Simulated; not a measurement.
# Thermal expansion of Rh

Rhodium (Rh, space group Fm3̄m, No. 225), with a = 3.780 Å. Computed with PBEsol phonons from the program in the quasi-harmonic approximation.

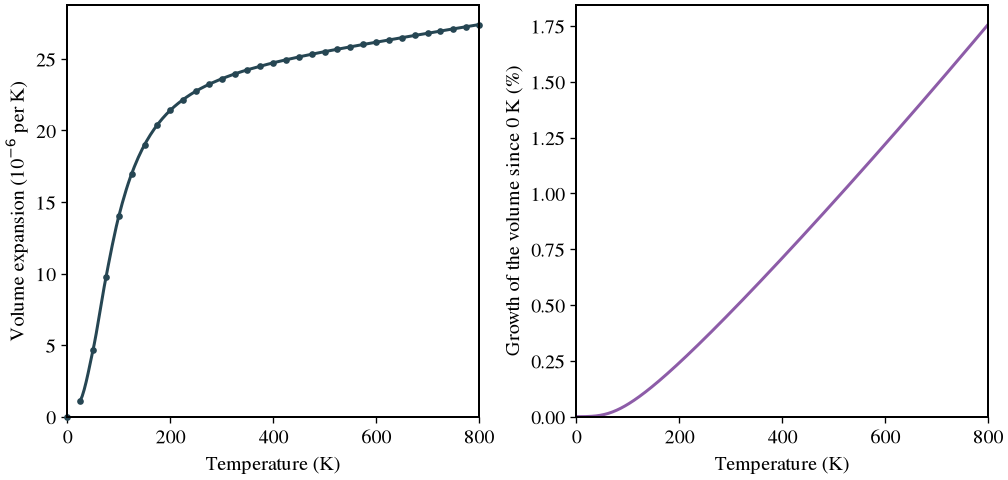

At 300 K the volume grows by 23.6 × 10⁻⁶ per kelvin, which is 7.9 × 10⁻⁶ for a length. From 0 to 800 K the volume grows by 1.76 % in all. The quasi-harmonic approximation behind this lets the phonons depend on the volume and on nothing else, which fails near melting.

Cost of the run (DFPT phonons, PBEsol, Rh, 1 atom, k-mesh 20×20×20, cutoff 420 eV, q-mesh 4×4×4): 2.5 min of wall time on 4 threads of Arm Neoverse V1, shared host.
